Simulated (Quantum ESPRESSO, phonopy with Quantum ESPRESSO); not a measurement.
# KCl (Pm-3m): the LO frequency by hand

How high does the longitudinal optical mode of KCl (Pm-3m) lie, given the transverse one, the Born charge and ε∞?

Main program and level: Quantum ESPRESSO 7.5; DFT LDA, scalar-relativistic, plane waves, PseudoDojo norm-conserving pseudopotentials.

### 1. Set-up

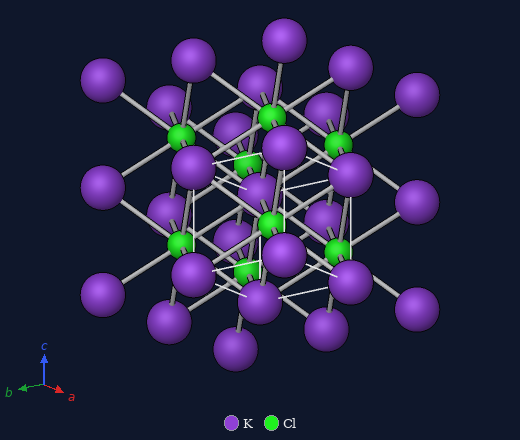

The starting structure, seen from a free direction (potassium purple, chlorine green). 2×2×2 cells are drawn. Some periodic images of atoms are drawn too.

Coordinates:

```xyz
2
Lattice="3.6354 0.0000 0.0000 0.0000 3.6354 0.0000 0.0000 0.0000 3.6354" Properties=species:S:1:pos:R:3 pbc="T T T"
K     0.0000    0.0000    0.0000
Cl    1.8177    1.8177    1.8177
```

This is the cell after its relaxation at this level of theory, not the database cell from which that began.

### 2. What the response run gave

A linear-response run on the relaxed cell, with the response to an electric field; only its zone-centre results are used. Cutoff 72 Ry, k mesh 6×6×6.

The log of the run:

```text
[banners, grids, parts of the stress and lines that vanish by symmetry left out]
Program PHONON v.7.5
     Reading xml data from directory:

[...]
Exchange-correlation= PW
                           (   1   4   0   0   0   0   0)
[...]
(   4 q-points):
[...]
kinetic-energy cut-off    =      72.0000  Ry
     charge density cut-off    =     288.0000  Ry
     convergence threshold     =      1.0E-18
[...]
Exchange-correlation= PW
                           (   1   4   0   0   0   0   0)
[...]
q = (   0.0000000   0.0000000   0.0000000 )
     49 Sym.Ops. (with q -> -q+G )
     G cutoff =  344.2941  (  26865 G-vectors)     FFT grid: ( 40, 40, 40)
     number of k points=    20
[...]
Mode symmetry, O_h (m-3m)  point group:
[...]
Dielectric constant
[...]
End of electric fields calculation
          Dielectric constant in cartesian axis
          (       2.835250881       0.000000000       0.000000000 )
          (       0.000000000       2.835250881       0.000000000 )
          (       0.000000000       0.000000000       2.835250881 )
          Effective charges (d Force / dE) in cartesian axis without acoustic sum rule applied (asr)
           atom    1  K     Mean Z*:        1.18480
      Ex  (        1.18480        0.00000        0.00000 )
      Ey  (        0.00000        1.18480        0.00000 )
      Ez  (        0.00000        0.00000        1.18480 )
           atom    2  Cl    Mean Z*:       -1.18882
      Ex  (       -1.18882        0.00000        0.00000 )
      Ey  (        0.00000       -1.18882        0.00000 )
      Ez  (        0.00000        0.00000       -1.18882 )
          Effective charges Sum: Mean:       -0.00402
[...]
Effective charges (d Force / dE) in cartesian axis with asr applied:
           atom    1  K     Mean Z*:        1.18681
[...]
atom    2  Cl    Mean Z*:       -1.18681
[...]
Representation #   1 modes #   1   2   3
[...]
End of self-consistent calculation
     Convergence has been achieved
     Representation #   2 modes #   4   5   6
[...]
End of self-consistent calculation
     Convergence has been achieved
[...]
Dielectric constant in cartesian axis
          (       2.835250881       0.000000000       0.000000000 )
          (       0.000000000       2.835250881       0.000000000 )
          (       0.000000000       0.000000000       2.835250881 )
          Effective charges (d Force / dE) in cartesian axis without acoustic sum rule applied (asr)
           atom    1  K     Mean Z*:        1.18480
[...]
End of self-consistent calculation
     Convergence has been achieved
     Representation #   3 mode #   4
[...]
Convergence has been achieved
     Representation #   4 modes #   5   6
[...]
Convergence has been achieved
[...]
q = (    0.000000000   0.000000000  -0.500000000 )
[...]
freq (    1) =       2.611589 [THz] =      87.113233 [cm-1]
     freq (    2) =       2.611589 [THz] =      87.113233 [cm-1]
     freq (    3) =       2.891950 [THz] =      96.465057 [cm-1]
     freq (    4) =       2.891950 [THz] =      96.465057 [cm-1]
     freq (    5) =       5.153527 [THz] =     171.903142 [cm-1]
     freq (    6) =       5.329991 [THz] =     177.789370 [cm-1]
[...]
Mode symmetry, D_4h(4/mmm) point group:
     freq (   1-   2) =         87.1  [cm-1]   --> E_u  X_5' M_5'
     freq (   3-   4) =         96.5  [cm-1]   --> E_g  X_5  M_5
     freq (   5-   5) =        171.9  [cm-1]   --> A_2u X_4' M_4'
     freq (   6-   6) =        177.8  [cm-1]   --> A_1g X_1  M_1
[...]
Mode symmetry, D_4h(4/mmm) point group:
[...]
Representation #   1 mode #   1
[...]
Convergence has been achieved
     Representation #   2 mode #   2
[...]
Convergence has been achieved
     Representation #   3 modes #   3   4
[...]
Convergence has been achieved
     Representation #   4 modes #   5   6
[...]
Convergence has been achieved
[...]
q = (    0.000000000  -0.500000000  -0.500000000 )
[...]
freq (    1) =       2.405684 [THz] =      80.244985 [cm-1]
     freq (    2) =       2.549203 [THz] =      85.032275 [cm-1]
     freq (    3) =       3.484420 [THz] =     116.227734 [cm-1]
     freq (    4) =       3.484420 [THz] =     116.227734 [cm-1]
     freq (    5) =       5.076322 [THz] =     169.327873 [cm-1]
     freq (    6) =       5.076322 [THz] =     169.327873 [cm-1]
[...]
Mode symmetry, D_4h(4/mmm) point group:
     freq (   1-   1) =         80.2  [cm-1]   --> A_2u X_4' M_4'
     freq (   2-   2) =         85.0  [cm-1]   --> B_1u X_2' M_2'
     freq (   3-   4) =        116.2  [cm-1]   --> E_u  X_5' M_5'
     freq (   5-   6) =        169.3  [cm-1]   --> E_u  X_5' M_5'
[...]
Mode symmetry, O_h (m-3m)  point group:
[...]
Representation #   1 modes #   1   2   3
[...]
End of self-consistent calculation
     Convergence has been achieved
     Representation #   2 modes #   4   5   6
[...]
End of self-consistent calculation
     Convergence has been achieved
[...]
q = (   -0.500000000  -0.500000000  -0.500000000 )
[...]
freq (    1) =       3.852601 [THz] =     128.508937 [cm-1]
     freq (    2) =       3.852601 [THz] =     128.508937 [cm-1]
     freq (    3) =       3.852601 [THz] =     128.508937 [cm-1]
     freq (    4) =       4.594613 [THz] =     153.259780 [cm-1]
     freq (    5) =       4.594613 [THz] =     153.259780 [cm-1]
     freq (    6) =       4.594613 [THz] =     153.259780 [cm-1]
[...]
Mode symmetry, O_h (m-3m)  point group:
     freq (   1-   3) =        128.5  [cm-1]   --> T_1u G_15  G_4-
     freq (   4-   6) =        153.3  [cm-1]   --> T_2g G_25' G_5+

   JOB DONE.
```

```tsv
quantity	value
cell volume Ω (Å³)	48.045
mass of K (u)	39.098
mass of Cl (u)	35.450
Born charge of K, raw (e)	1.185
Born charge of Cl, raw (e)	-1.189
ε∞	2.835
ω(TO) after the sum rule (cm⁻¹)	136.3
```

### 3. The calculation

The charges must sum to zero over the cell; taking off their mean, -0.002 e, leaves Z* = 1.187 e on K. In the polar mode K moves against Cl, so the reduced mass is μ = 39.10 × 35.45 / 74.55 = 18.592 u.

A longitudinal wave builds up a field that adds to the restoring force: ω(LO)² = ω(TO)² + 4π Z*² / (μ Ω ε∞), in Hartree atomic units. With μ = 33892 electron masses and Ω = 324.22 bohr³ the second term is 5.6810e-07 Ha², or 27365 cm⁻² (1 Ha = 219474.6 cm⁻¹).

So ω(LO) = √(18570 + 27365) = 214.3 cm⁻¹, and by the Lyddane-Sachs-Teller relation ε₀ = ε∞ (ω(LO)/ω(TO))² = 7.01.

### 4. Check against the program

The analysis program adds the same non-analytic term to the full matrix, here for q along (1 0 0).

The log of the run:

```text
[banner, memory and clock lines left out]
Program DYNMAT v.7.5

     Reading Dynamical Matrix from file x.dyn1
     ...Force constants read
     ...epsilon and Z* read

     Polarizability (A^3 units)
     multiply by 0.620444 for Clausius-Mossotti correction
         7.016722    0.000000    0.000000
         0.000000    7.016722    0.000000
         0.000000    0.000000    7.016722

     IR activities are in (D/A)^2/amu units

# mode   [cm-1]    [THz]      IR
    1     -0.00   -0.0000    0.0000
    2     -0.00   -0.0000    0.0000
    3      0.00    0.0000    0.0000
    4    136.27    4.0853    1.7478
    5    136.27    4.0853    1.7478
    6    214.33    6.4253    1.7478
```

ε₀ comes from the program's run without a direction of q.

```tsv
quantity	by hand	program
ω(LO) (cm⁻¹)	214.3	214.3
ε₀	7.01	7.01
```

### 5. Summary of results

| Property | Result |
| --- | --- |
| TO mode | 136.3 cm⁻¹ |
| LO mode | 214.3 cm⁻¹ |
| static dielectric constant | 7.014 |

In words: The LO mode of KCl (Pm-3m) lies at 214 cm⁻¹, 78 cm⁻¹ above the TO mode; the formula meets the program within 0.1 cm⁻¹, as it must for a cubic crystal with one polar mode. ω(LO)² − ω(TO)² goes with Z*²/ε∞: an error of 5 % in ε∞ would move the LO mode by 3.1 cm⁻¹, and semilocal functionals tend to overestimate ε∞. These are harmonic values at zero temperature, at the volume of this functional, for the structure held cubic; stability elsewhere in the zone is no part of this calculation.

Measured cost of this study's runs, whether or not they are used above (LDA, KCl, 2 atoms, k-mesh 6×6×6, cutoff 72 Ry), on shared hosts:

| program | run | q-mesh | hardware | runs | wall time |
| --- | --- | --- | --- | --- | --- |
| Quantum ESPRESSO's pw.x | SCF | – | 2 MPI ranks of Arm Neoverse V2 | 1 | 6.4 s |
| Quantum ESPRESSO's ph.x | phonons by linear response | 2×2×2 | 2 MPI ranks of Arm Neoverse V2 | 1 | 7.7 min |
| Quantum ESPRESSO's dynmat.x | zone-centre modes, IR and Raman | – | 1 thread of Arm Neoverse V2 | 2 | 0.47 to 0.5 s each |

Each time is that of one step. Some steps read the files of earlier runs, which need not all be listed here.

[Host names and launcher messages were left out of these logs when they were recorded.]

[Logs are printed without paths, hosts, clocks, repeated set-up lines and the standing remarks that a program may print on its own settings, such as how far it seeks lower states.]

[Hosts, paths, dates, database ids (printed as entryN), source tags and the programs' standing remarks are cut or masked in the printed files.]
